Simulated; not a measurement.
LaNd$_{3}$

```xyz
8
Lattice="5.2595 0.0000 0.0000 0.0000 5.2595 0.0000 0.0000 0.0000 10.4247" Properties=species:S:1:pos:R:3 pbc="T T T"
La    0.0000    0.0000    0.0000
La    2.6298    2.6298    5.2123
Nd    0.0000    2.6298    2.6062
Nd    2.6298    0.0000    7.8185
Nd    2.6298    0.0000    2.6062
Nd    0.0000    2.6298    7.8185
Nd    0.0000    0.0000    5.2123
Nd    2.6298    2.6298    0.0000
```

Space group I4/mmm; a structure from a database of computed crystals, not necessarily the ambient phase; computed pressure about −3 GPa in this cell; the SCF solution may not be the lowest one; Hubbard U of 2 eV on Nd f only; spin-polarised.

These are results of DFT, LDA+U, PAW with the program's default frozen-core files, scalar-relativistic, not measurements.

Core electrons are frozen (PAW), and the valence fields are smoothed inside the atomic spheres.

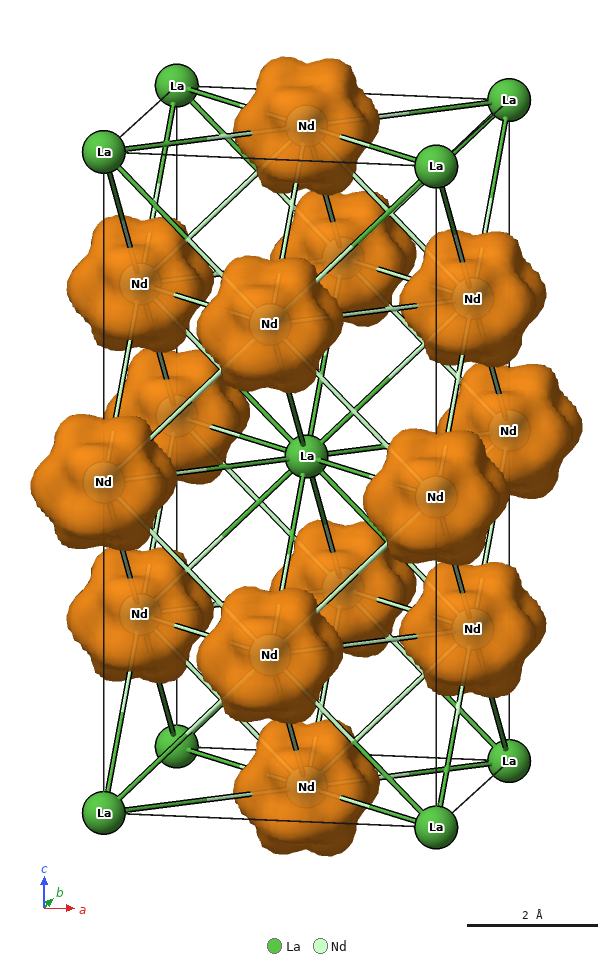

Figure 1. Isosurfaces of the spin density (up minus down) at +0.08 (orange) and −0.08 e/Å³ (purple), seen slightly off an axis. Sticks mark near contacts.

Q: Describe the spin distribution.

A: The spin density sits on Nd: +3.6 μB (×6) in one cell of 8 atoms, with smaller moments on La (up to +0.18 μB): parallel moments (a ferromagnetic arrangement) in this solution. The cell of the calculation (4 atoms) carries 11.8 μB of net spin moment. Only one sign reaches the isovalue.

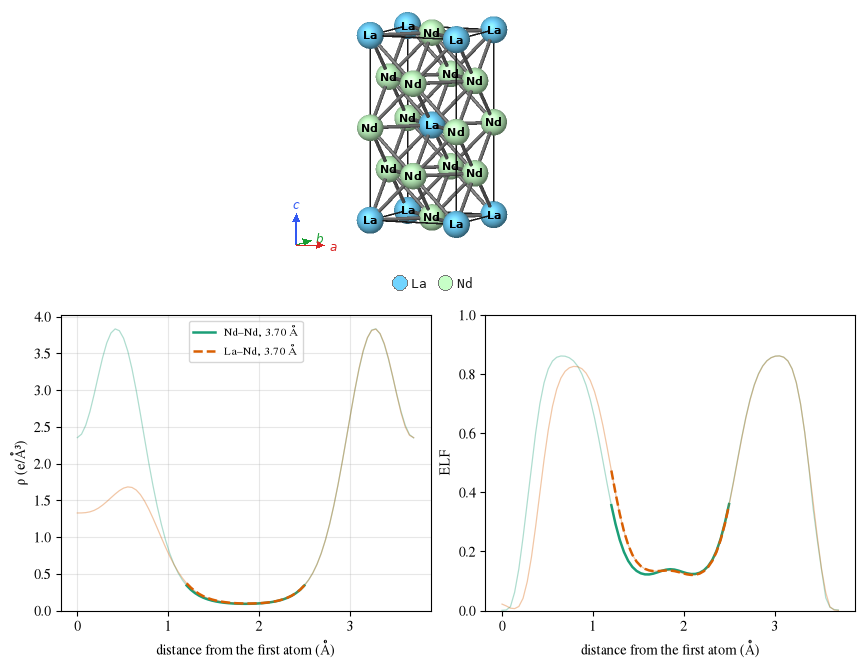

Figure 2. Valence electron density and electron localisation function along straight lines between neighbouring atoms. Thin, pale parts lie inside the atomic spheres. The structure is drawn too.

Q: What can be read from the curves?

A: Nd–Nd (3.70 Å): the density is about 0.09 e/Å³ at the midpoint; the ELF is about 0.15 at the midpoint: no localised pair shows between them.
La–Nd (3.70 Å): ρ is about 0.1 e/Å³ halfway; the ELF is about 0.15 at the midpoint (no localised pair shows between them).

The run behind this (4 atoms in its input) took 6.8 min of wall time on 2 threads of Intel Xeon Platinum 8488C (Sapphire Rapids), with a peak memory of 1.6 GiB. Launch command: `dft run input.yaml --threads 2 --pin off --max-ram 6144MiB --backend cpu --events-out ev --progress --plain --runs-dir out`. The host was shared, so the time is rough. The program was a development build.
